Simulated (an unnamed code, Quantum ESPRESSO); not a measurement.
# WN2 (P-6m2): Raman and infrared activity, part 2 of 3

Aim: Raman and infrared lines of WN2 (P-6m2).

Quantum ESPRESSO 8.0 development, patched; DFT LDA, scalar-relativistic, plane waves, PseudoDojo norm-conserving pseudopotentials.

So far. Step 2 (A probe with smearing): A gap of 1.3 eV opens on this mesh, so the crystal is taken as an insulator; the start stands at -14 GPa. Step 4 (Self-consistent run for the response): The cell stands at -0.24 GPa, close enough for stiff modes, while soft ones can move. The relaxed cell has a = 2.874, c = 3.869 Å (conventional setting).

## 5. Zone-centre response

At q = 0 one unit cell holds all displacements; symmetry groups them into irreducible representations that are solved one by one. The response to a field gives ε∞ and the Born charges, which polar modes need. Third-order response adds the Raman tensors.

Contents of ph.in:

```
phonons
 &inputph
    prefix='x',
    outdir='./tmp',
    fildyn='g.dyn',
    tr2_ph=1.0d-18,
    epsil=.true.,
    lraman=.true.,
    elop=.true.,
 /
0.000000000 0.000000000 0.000000000
```

On the command line:

```sh
$ OMP_NUM_THREADS=1 mpirun -n 8 ph.x -nk 8 -in ph.in > ph.out
```

The program printed:

```text
[banners, grids, parts of the stress and lines that vanish by symmetry left out]
[banner, memory and clock lines left out]
Program PHONON v.8.0dev

[...]
(   1q-points):
[...]
Exchange-correlation= PW
                           (   1   4   0   0   0   0   0)
[...]
kinetic-energy cut-off    =      72.0000  Ry
     charge density cut-off    =     288.0000  Ry
     convergence threshold     =      1.0E-18
[...]
Exchange-correlation= PW
                           (   1   4   0   0   0   0   0)
[...]
q = (   0.0000000   0.0000000   0.0000000 )
     13 Sym.Ops. (with q -> -q+G )
     G cutoff =  215.1937  (  15453 G-vectors)     FFT grid: ( 30, 30, 40)
     number of k points=    48
[...]
Mode symmetry, D_3h (-62m) point group:
[...]
Dielectric constant
[...]
End of electric fields calculation
          Dielectric constant in cartesian axis
          (      14.256215965      -0.000000003      -0.000000000 )
          (      -0.000000003      14.256215965       0.000000000 )
          (       0.000000000      -0.000000000      10.701403508 )
          Effective charges (d Force / dE) in cartesian axis without acoustic sum rule applied (asr)
           atom    1  W     Mean Z*:        0.15931
      Ex  (        0.43697        0.00000        0.00000 )
      Ey  (        0.00000        0.43697       -0.00000 )
      Ez  (        0.00000        0.00000       -0.39602 )
           atom    2  N     Mean Z*:       -0.07854
      Ex  (       -0.21664        0.00000        0.00000 )
      Ey  (        0.00000       -0.21664        0.00000 )
      Ez  (       -0.00000       -0.00000        0.19768 )
           atom    3  N     Mean Z*:       -0.07854
      Ex  (       -0.21664        0.00000        0.00000 )
      Ey  (        0.00000       -0.21664       -0.00000 )
      Ez  (       -0.00000       -0.00000        0.19768 )
          Effective charges Sum: Mean:        0.00223
[...]
Effective charges (d Force / dE) in cartesian axis with asr applied:
           atom    1  W     Mean Z*:        0.15856
[...]
atom    2  N     Mean Z*:       -0.07928
[...]
atom    3  N     Mean Z*:       -0.07928
[...]
Dielectric constant from finite-differences
          (      14.256097732      -0.000000003       0.000000000 )
          (      -0.000000003      14.256097732       0.000000000 )
          (       0.000000000      -0.000000000      10.701357413 )
[...]
(       0.000000000      81.795204119       0.000000000 )
          (      81.795204119      -0.000000033      -0.000000000 )
          (       0.000000000      -0.000000000       0.000000000 )
          (      81.795204119      -0.000000033      -0.000000000 )
          (      -0.000000033     -81.795204116      -0.000000000 )
          (      -0.000000000      -0.000000000       0.000000000 )
          (       0.000000000      -0.000000000       0.000000000 )
          (      -0.000000000       0.000000000       0.000000000 )
[...]
(      -0.000000001      -2.068633188      -0.043082141 )
          (       0.000000000      -0.043082141       0.000000000 )
          (       2.240167263      -0.000000000       0.000000000 )
          (      -0.000000000       2.240167263       0.000000000 )
          (       0.000000000       0.000000000      -8.538248625 )
[...]
Representation #   1 mode #   1
[...]
End of self-consistent calculation
     Convergence has been achieved
     Representation #   2 modes #   2   3
[...]
End of self-consistent calculation
     Convergence has been achieved
     Representation #   3 modes #   4   5
[...]
End of self-consistent calculation
     Convergence has been achieved
     Representation #   4 mode #   6
[...]
End of self-consistent calculation
     Convergence has been achieved
     Representation #   5 mode #   7
[...]
End of self-consistent calculation
     Convergence has been achieved
     Representation #   6 modes #   8   9
[...]
End of self-consistent calculation
     Convergence has been achieved
[...]
Dielectric constant in cartesian axis
          (      14.256215965      -0.000000003      -0.000000000 )
          (      -0.000000003      14.256215965       0.000000000 )
          (       0.000000000      -0.000000000      10.701403508 )
          Effective charges (d Force / dE) in cartesian axis without acoustic sum rule applied (asr)
           atom    1  W     Mean Z*:        0.15931
      Ex  (        0.43697        0.00000        0.00000 )
      Ey  (        0.00000        0.43697       -0.00000 )
      Ez  (        0.00000        0.00000       -0.39602 )
           atom    2  N     Mean Z*:       -0.07854
      Ex  (       -0.21664        0.00000        0.00000 )
      Ey  (        0.00000       -0.21664        0.00000 )
      Ez  (       -0.00000       -0.00000        0.19768 )
           atom    3  N     Mean Z*:       -0.07854
      Ex  (       -0.21664        0.00000        0.00000 )
      Ey  (        0.00000       -0.21664       -0.00000 )
      Ez  (       -0.00000       -0.00000        0.19768 )
          Effective charges Sum: Mean:        0.00223
[...]
Effective charges (d Force / dE) in cartesian axis with asr applied:
           atom    1  W     Mean Z*:        0.15856
[...]
atom    2  N     Mean Z*:       -0.07928
[...]
atom    3  N     Mean Z*:       -0.07928
[...]
q = (    0.000000000   0.000000000   0.000000000 )
[...]
freq (    1) =      -0.018358 [THz] =      -0.612350 [cm-1]
     freq (    2) =      -0.018196 [THz] =      -0.606951 [cm-1]
     freq (    3) =      -0.018196 [THz] =      -0.606951 [cm-1]
     freq (    4) =      17.278952 [THz] =     576.363805 [cm-1]
     freq (    5) =      17.278952 [THz] =     576.363805 [cm-1]
     freq (    6) =      19.478564 [THz] =     649.734953 [cm-1]
     freq (    7) =      19.478564 [THz] =     649.734953 [cm-1]
     freq (    8) =      22.916814 [THz] =     764.422646 [cm-1]
     freq (    9) =      33.674711 [THz] =    1123.267464 [cm-1]
[...]
Mode symmetry, D_3h (-62m) point group:
     freq (   1-   2) =         -0.6  [cm-1]   --> E'              I+R
     freq (   3-   3) =         -0.6  [cm-1]   --> A''2            I
     freq (   4-   5) =        576.4  [cm-1]   --> E'              I+R
     freq (   6-   7) =        649.7  [cm-1]   --> E''             R
     freq (   8-   8) =        764.4  [cm-1]   --> A''2            I
     freq (   9-   9) =       1123.3  [cm-1]   --> A'_1            R
```

This step gave:

```
miss of the charge sum rule                                       : 0.003690 e
largest acoustic frequency at the zone centre before the sum rule : -0.61 cm⁻¹
highest optical zone-centre mode (no LO-TO term)                  : 1123 cm⁻¹
lowest optical zone-centre mode                                   : 576.4 cm⁻¹
mean high-frequency dielectric constant                           : 13.07
largest Born charge in size (third of the trace)                  : 0.1593 e
```

Born charge (rows field, columns displacement), before the sum rule (e), principal values of the symmetric part by kind of site:

```tsv
atom	atoms with these values	low	middle	high	mean
W1	1	-0.3960	0.4370	0.4370	0.1593
N2	2	-0.2166	-0.2166	0.1977	-0.0785
```

In full for N2:

```
-0.2166  0.0000  0.0000
 0.0000 -0.2166  0.0000
 0.0000  0.0000  0.1977
```

High-frequency dielectric tensor:

```
14.26  0.00  0.00
 0.00 14.26  0.00
 0.00  0.00 10.70
```

The acoustic modes at Γ come out as far as 0.6 cm⁻¹ from zero, where they should vanish, a small numerical error; the Born charges miss their sum rule by 0.0037 e, which is good.

## 6. Zone-centre analysis

A rigid shift of the crystal must cost nothing, but grids and finite bases break this; the acoustic sum rule is imposed before the matrix is diagonalised again. With Born charges the intensities follow, and the static dielectric tensor.

Contents of dynmat.in:

```
 &input
    fildyn='g.dyn',
    asr='crystal',
    fileig='dynmat.eig',
    lperm=.true.,
 /
```

On the command line:

```sh
$ dynmat.x -in dynmat.in > dynmat.out
```

The program printed:

```text
[banner, memory and clock lines left out]
Program DYNMAT v.8.0dev

     Reading Dynamical Matrix from file g.dyn
     ...Force constants read
     ...epsilon and Z* read
     ...Raman cross sections read
     Acoustic Sum Rule: || Z*(ASR) - Z*(orig)|| =    3.031836E-03
     Acoustic Sum Rule: ||dyn(ASR) - dyn(orig)||=    1.855948E-05
     A direction for q was not specified:TO-LO splitting will be absent

     Polarizability (A^3 units)
     multiply by 0.199054 for Clausius-Mossotti correction (not under assume_isolated = 'mt')
        29.196654   -0.000000    0.000000
        -0.000000   29.196654   -0.000000
        -0.000000    0.000000   21.367223

     IR activities are in (D/A)^2/amu units
     Raman activities are in A^4/amu units
     multiply Raman by 0.001570 for Clausius-Mossotti correction (not under assume_isolated = 'mt')

# mode   [cm-1]    [THz]      IR          Raman   depol.fact
    1     -0.00   -0.0000    0.0000         0.0011    0.7500
    2      0.00    0.0000    0.0000         0.0009    0.7500
    3      0.00    0.0000    0.0000         0.0001    0.7500
    4    576.37   17.2791    0.1802       255.7404    0.7500
    5    576.37   17.2791    0.1802       255.7404    0.7500
    6    649.73   19.4786    0.0000         0.0964    0.7500
    7    649.73   19.4786    0.0000         0.0964    0.7500
    8    764.43   22.9170    0.1487         0.0000    0.6463
    9   1123.27   33.6747    0.0000      2215.1387    0.6371

Electronic dielectric permittivity tensor (relative, adimensional)
        14.256216   -0.000000    0.000000
        -0.000000   14.256216   -0.000000
        -0.000000    0.000000   10.701404

 ... with zone-center polar mode contributions
        14.298017   -0.000000    0.000000
        -0.000000   14.298017   -0.000000
         0.000000   -0.000000   10.721010
```

Read from the output:

* mean static dielectric constant: 13.11

Unit eigenvectors of the mass-weighted matrix after the sum rule; no LO-TO term. Modes at Γ, with each element's share of the kinetic energy:

```tsv
mode	frequency (cm⁻¹)	symmetry	W %	N %
1	0.0	acoustic	87	13
2	0.0	acoustic	87	13
3	0.0	acoustic	87	13
4	576.4	E'	13	87
5	576.4	E'	13	87
6	649.7	E''	0	100
7	649.7	E''	0	100
8	764.4	A''2	13	87
9	1123.3	A'1	0	100
```

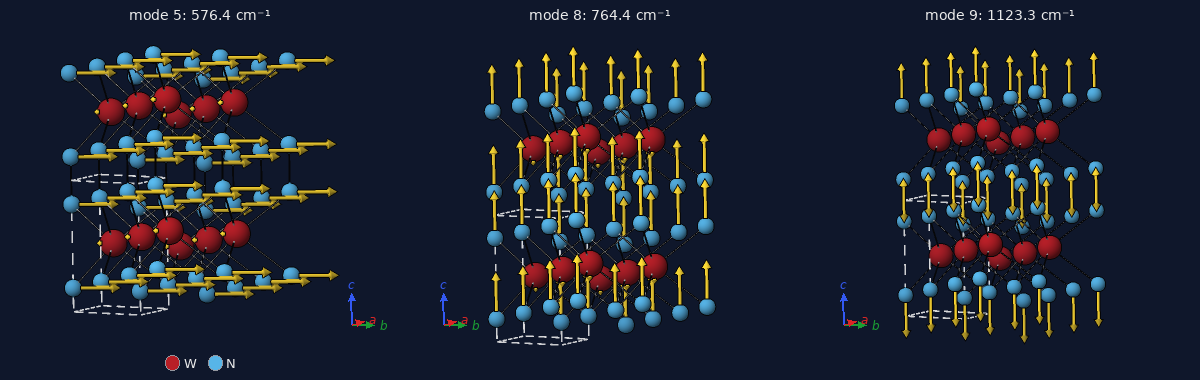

Displacement patterns of modes 5, 8 and 9 at Γ; arrows are exaggerated. Bonds to atoms that aren't drawn are left out. 3×2×2 cells are drawn. Some periodic images of atoms are drawn too.

Degenerate modes summed, no LO-TO term. Lines of the infrared spectrum (strongest = 100):

```tsv
position (cm⁻¹)	lines merged	label	IR intensity, relative
576	2	E'	100
650	2	E''	0.0
764	1	A''2	41
1123	1	A'1	0.0
```

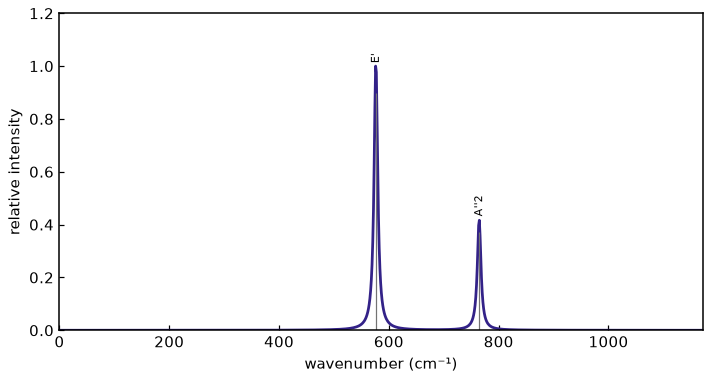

The infrared spectrum, broadened with Lorentzians of width 8 cm⁻¹; bars mark the lines.

Degenerate modes summed. Raman lines, with heights relative to the strongest:

```tsv
position (cm⁻¹)	lines merged	label	Raman activity, relative
576	2	E'	23
650	2	E''	0.0
764	1	A''2	0.0
1123	1	A'1	100
```

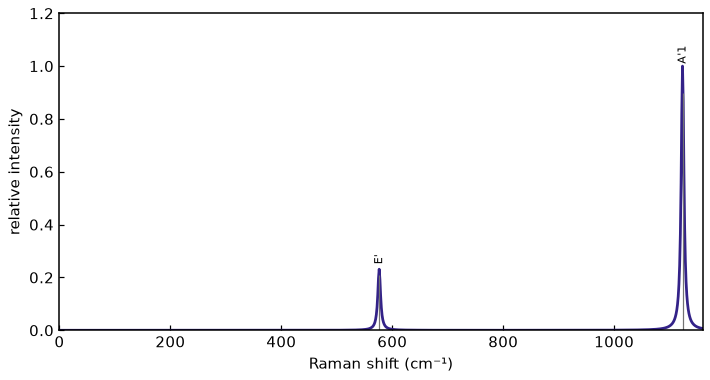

The Raman spectrum, broadened with Lorentzians of width 6 cm⁻¹; bars mark the lines.

Static dielectric tensor (ions relaxed, fixed cell):

```
14.30  0.00  0.00
 0.00 14.30  0.00
 0.00  0.00 10.72
```

The rule moves no optical mode by more than 0.1 cm⁻¹.

## 7. Sum rules set otherwise: a sum rule for molecules or wires on a crystal

This rule also removes rotations, which suits molecules and not a crystal; it is tried to see the harm.

Contents of dynmat.in:

```
 &input
    fildyn='g.dyn',
    asr='zero-dim',
    fileig='dynmat.eig',
    lperm=.true.,
 /
```

On the command line:

```sh
$ dynmat.x -in dynmat.in > dynmat.out
```

The program printed:

```text
[banner, memory and clock lines left out]
Program DYNMAT v.8.0dev

     Reading Dynamical Matrix from file g.dyn
     ...Force constants read
     ...epsilon and Z* read
     ...Raman cross sections read
     Warning: this looks like a crystal, not a molecule in a box: use asr = 'crystal'
     Acoustic Sum Rule: || Z*(ASR) - Z*(orig)|| =    5.326101E-01
     Acoustic Sum Rule: ||dyn(ASR) - dyn(orig)||=    1.569583E+00
     Message from routine dynmat:
     WARNING: the charges keep any dipole. Ignore the strengths of the modes set to zero; with q typed a rigid rotation may get a frequency
     A direction for q was not specified:TO-LO splitting will be absent

     Polarizability (A^3 units)
     multiply by 0.199054 for Clausius-Mossotti correction (not under assume_isolated = 'mt')
        29.196654   -0.000000    0.000000
        -0.000000   29.196654   -0.000000
        -0.000000    0.000000   21.367223

     IR activities are in (D/A)^2/amu units
     Raman activities are in A^4/amu units
     multiply Raman by 0.001570 for Clausius-Mossotti correction (not under assume_isolated = 'mt')

# mode   [cm-1]    [THz]      IR          Raman   depol.fact
    1     -0.00   -0.0000    0.0077        47.5609    0.7500
    2     -0.00   -0.0000    0.0260       117.7432    0.7500
    3     -0.00   -0.0000    0.0055        33.8548    0.7500
    4      0.00    0.0000    0.0007         4.0051    0.7500
    5      0.00    0.0000    0.0021         7.4859    0.7500
    6      0.00    0.0000    0.0243        45.2265    0.7500
    7    576.37   17.2791    0.1802       255.7404    0.7500
    8    825.94   24.7612    0.2134         0.0589    0.7500
    9   1123.27   33.6747    0.0000      2215.1387    0.6371

Electronic dielectric permittivity tensor (relative, adimensional)
        14.256216   -0.000000    0.000000
        -0.000000   14.256216   -0.000000
        -0.000000    0.000000   10.701404

 ... with zone-center polar mode contributions
        14.287566    0.018100    0.000000
         0.018100   14.266666    0.000000
         0.000000    0.000000   10.725509
```

The program raised no error, yet the settings are not those of a careful run.

The fault: a sum rule for molecules or wires on a crystal; 3 optical modes are projected out to zero frequency, as if they were rotations.

For a crystal the rule has to be 'simple' or 'crystal'.

Zone-centre frequencies as printed; negative means imaginary. Modes:

```tsv
mode	frequency (cm⁻¹)
1	0
2	0
3	0
4	0
5	0
6	0
7	576.4
8	825.9
9	1123
```

## 8. Sum rules set otherwise (asr no)

Without the rule the raw error of the acoustic modes shows.

Contents of dynmat.in:

```
 &input
    fildyn='g.dyn',
    asr='no',
    fileig='dynmat.eig',
    lperm=.true.,
 /
```

On the command line:

```sh
$ dynmat.x -in dynmat.in > dynmat.out
```

The program printed:

```text
[banner, memory and clock lines left out]
Program DYNMAT v.8.0dev

     Reading Dynamical Matrix from file g.dyn
     ...Force constants read
     ...epsilon and Z* read
     ...Raman cross sections read
     A direction for q was not specified:TO-LO splitting will be absent

     Polarizability (A^3 units)
     multiply by 0.199054 for Clausius-Mossotti correction (not under assume_isolated = 'mt')
        29.196654   -0.000000    0.000000
        -0.000000   29.196654   -0.000000
        -0.000000    0.000000   21.367223

     IR activities are in (D/A)^2/amu units
     Raman activities are in A^4/amu units
     multiply Raman by 0.001570 for Clausius-Mossotti correction (not under assume_isolated = 'mt')

# mode   [cm-1]    [THz]      IR          Raman   depol.fact
    1     -0.61   -0.0184    0.0000         0.0000    0.7500
    2     -0.61   -0.0182    0.0000         0.0011    0.7500
    3     -0.61   -0.0182    0.0000         0.0011    0.7500
    4    576.36   17.2790    0.1786       255.7404    0.7500
    5    576.36   17.2790    0.1786       255.7404    0.7500
    6    649.73   19.4786    0.0000         0.0964    0.7500
    7    649.73   19.4786    0.0000         0.0964    0.7500
    8    764.42   22.9168    0.1484         0.0000    0.6793
    9   1123.27   33.6747    0.0000      2215.1387    0.6371

Electronic dielectric permittivity tensor (relative, adimensional)
        14.256216   -0.000000    0.000000
        -0.000000   14.256216   -0.000000
        -0.000000    0.000000   10.701404

 ... with zone-center polar mode contributions
        14.297641   -0.000000   -0.000000
        -0.000000   14.297641   -0.000000
        -0.000000   -0.000000   10.720975

)
 **************************************************************************
```

Zone-centre frequencies as printed; negative means imaginary. Modes:

```tsv
mode	frequency (cm⁻¹)
1	-0.61
2	-0.61
3	-0.61
4	576.4
5	576.4
6	649.7
7	649.7
8	764.4
9	1123
```

Against the first rule no mode moves by more than 0.7 cm⁻¹.

## 9. Modes along a direction of q (1 0 0)

A longitudinal polar mode sets up a macroscopic field that stiffens it; the term hangs on the direction from which q goes to zero.

Contents of dynmat.in:

```
 &input
    fildyn='g.dyn',
    asr='crystal',
    fileig='dynmat.eig',
    q(1)=1.0,
    q(2)=0.0,
    q(3)=0.0,
 /
```

On the command line:

```sh
$ dynmat.x -in dynmat.in > dynmat.out
```

The program printed:

```text
[banner, memory and clock lines left out]
Program DYNMAT v.8.0dev

     Reading Dynamical Matrix from file g.dyn
     ...Force constants read
     ...epsilon and Z* read
     ...Raman cross sections read
     Acoustic Sum Rule: || Z*(ASR) - Z*(orig)|| =    3.031836E-03
     Acoustic Sum Rule: ||dyn(ASR) - dyn(orig)||=    1.855948E-05

     Polarizability (A^3 units)
     multiply by 0.199054 for Clausius-Mossotti correction (not under assume_isolated = 'mt')
        29.196654   -0.000000    0.000000
        -0.000000   29.196654   -0.000000
        -0.000000    0.000000   21.367223

     IR activities are in (D/A)^2/amu units
     Raman activities are in A^4/amu units
     multiply Raman by 0.001570 for Clausius-Mossotti correction (not under assume_isolated = 'mt')

# mode   [cm-1]    [THz]      IR          Raman   depol.fact
    1     -0.00   -0.0000    0.0000         0.0011    0.7500
    2     -0.00   -0.0000    0.0000         0.0011    0.7500
    3      0.00    0.0000    0.0000         0.0000    0.7500
    4    576.37   17.2791    0.1802       255.7404    0.7500
    5    577.21   17.3044    0.1802       255.7404    0.7500
    6    649.73   19.4786    0.0000         0.0964    0.7500
    7    649.73   19.4786    0.0000         0.0964    0.7500
    8    764.43   22.9170    0.1487         0.0000    0.6877
    9   1123.27   33.6747    0.0000      2215.1387    0.6371

[end of the log left out, with the tail of the file of modes that dynmat.x writes under the same name]
```

This step gave:

```
highest mode moved by the LO-TO term : 577.2 cm⁻¹
```

Zone-centre frequencies as printed; negative means imaginary. Modes:

```tsv
mode	frequency (cm⁻¹)
1	0
2	0
3	0
4	576.4
5	577.2
6	649.7
7	649.7
8	764.4
9	1123
```

The field moves one mode, from 576 to 577 cm⁻¹; the others stay.

## 10. The LO-TO splitting (0 0 1)

Contents of dynmat.in:

```
 &input
    fildyn='g.dyn',
    asr='crystal',
    fileig='dynmat.eig',
    q(1)=0.0,
    q(2)=0.0,
    q(3)=1.0,
 /
```

On the command line:

```sh
$ dynmat.x -in dynmat.in > dynmat.out
```

The program printed:

```text
[banner, memory and clock lines left out]
Program DYNMAT v.8.0dev

     Reading Dynamical Matrix from file g.dyn
     ...Force constants read
     ...epsilon and Z* read
     ...Raman cross sections read
     Acoustic Sum Rule: || Z*(ASR) - Z*(orig)|| =    3.031836E-03
     Acoustic Sum Rule: ||dyn(ASR) - dyn(orig)||=    1.855948E-05

     Polarizability (A^3 units)
     multiply by 0.199054 for Clausius-Mossotti correction (not under assume_isolated = 'mt')
        29.196654   -0.000000    0.000000
        -0.000000   29.196654   -0.000000
        -0.000000    0.000000   21.367223

     IR activities are in (D/A)^2/amu units
     Raman activities are in A^4/amu units
     multiply Raman by 0.001570 for Clausius-Mossotti correction (not under assume_isolated = 'mt')

# mode   [cm-1]    [THz]      IR          Raman   depol.fact
    1     -0.00   -0.0000    0.0000         0.0011    0.7500
    2     -0.00   -0.0000    0.0000         0.0011    0.7500
    3     -0.00   -0.0000    0.0000         0.0000    0.7500
    4    576.37   17.2791    0.1802       255.7404    0.7500
    5    576.37   17.2791    0.1802       255.7404    0.7500
    6    649.73   19.4786    0.0000         0.0964    0.7500
    7    649.73   19.4786    0.0000         0.0964    0.7500
    8    765.13   22.9379    0.1487         0.0000    0.6388
    9   1123.27   33.6747    0.0000      2215.1387    0.6371

[end of the log left out, with the tail of the file of modes that dynmat.x writes under the same name]
```

Read from the output:

- highest mode moved by the LO-TO term: 765.1 cm⁻¹

Zone-centre frequencies as printed; negative means imaginary. Modes:

```tsv
mode	frequency (cm⁻¹)
1	0
2	0
3	0
4	576.4
5	576.4
6	649.7
7	649.7
8	765.1
9	1123
```

The field moves one mode, from 764 to 765 cm⁻¹; the others stay.

(Part 2 of 3 ends here.)

[Host names and launcher messages were left out of these logs when they were recorded.]

[Logs are printed without paths, hosts, clocks, repeated set-up lines and the standing remarks that a program may print on its own settings, such as how far it seeks lower states.]

[Hosts, paths, dates, database ids (printed as entryN), source tags and the programs' standing remarks are cut or masked in the printed files.]
